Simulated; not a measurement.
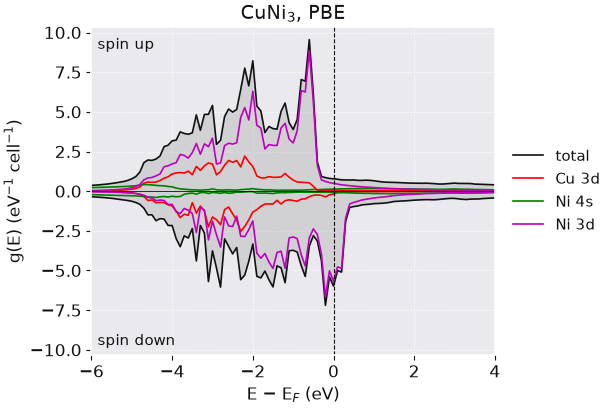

Density of states. Energies are counted from the Fermi level. The partial curves are projected on Löwdin-orthogonalised atomic shells; they sum to less than the total at higher energies, where shells without a projector contribute. Spin-down states are drawn negative.

Input of the run:

```
crystal:
  lattice:
    - [2.4963952306, 0.0, 0.0]
    - [-1.2481976153, 2.1619416876, 0.0]
    - [0.0, 0.0, 8.2634536899]
  atoms:
    - { symbol: Cu, position: [0.6666666667, 0.3333333333, 0.0] }
    - { symbol: Ni, position: [0.3333333333, 0.6666666667, 0.7455231301], spin: 0.58 }
    - { symbol: Ni, position: [0.3333333333, 0.6666666667, 0.2544768699], spin: 0.58 }
    - { symbol: Ni, position: [0.6666666667, 0.3333333333, 0.5], spin: 0.76 }
basis:
  ecutwfc: 420
kpoints:
  mp_grid: { grid: [24, 24, 6] }
  band_path:
    path:
      - [[0.0, 0.0, 0.0], [0.5, 0.0, 0.0], [0.33333333, 0.33333333, 0.0], [0.0, 0.0, 0.0], [0.0, 0.0, 0.5], [0.5, 0.0, 0.5], [0.33333333, 0.33333333, 0.5], [0.0, 0.0, 0.5]]
      - [[0.5, 0.0, 0.5], [0.5, 0.0, 0.0]]
      - [[0.33333333, 0.33333333, 0.5], [0.33333333, 0.33333333, 0.0]]
    npoints: 14
hamiltonian:
  xc: pbe
scf:
  occupations: { method: gaussian, width: 0.1 }
  n_extra_bands: 10
output:
  forces: true
  stress: true
  eigenvalues: true
  populations: true
  dos: { projected: true, de: 0.02, nscf_kmesh: { grid: [29, 29, 8] } }
  bader: true
  write_density: true
  write_potential: true
  elf: true
  volumetric_format: npy
magnetization:
  spin_polarized: true
checkpoint:
  read: start.run
  write: ck
  compress: false
  write_wavefunctions: false
  write_every: 100000
```

Run as:
```bash
dft run input.yaml --threads 4 --pin off --max-ram 8192MiB --backend cpu --events-out ev --progress --plain --runs-dir out
```

Q: What is the density of states at the Fermi level?

A: It is a metal. The density of states at the Fermi level isn't well fixed here: it changes fast, and within 0.3 eV it runs from 2.6 to 8.1 per eV and cell.

Q: What do the unequal spin channels mean for the moment?

A: The two spin channels differ: the cell has a net moment of 1.6 μB, with spin up in the majority.

Q: Where is the centre of the Cu 3d band?

A: Over the range shown, the centre of the Cu 3d weight lies 2.6 eV below the Fermi level, and the shell is essentially full. The centres of the two spins are 0.0 eV apart (the exchange splitting).

The structure is an invented one, so it need not be a known or stable phase.

Run time: the run behind this (4 atoms in its input, 2 SCF iterations) needed 88 s on 4 threads of Intel Xeon at 2.7 GHz, with a peak memory of 1 GiB. The host was shared with other jobs. The program was a development build.
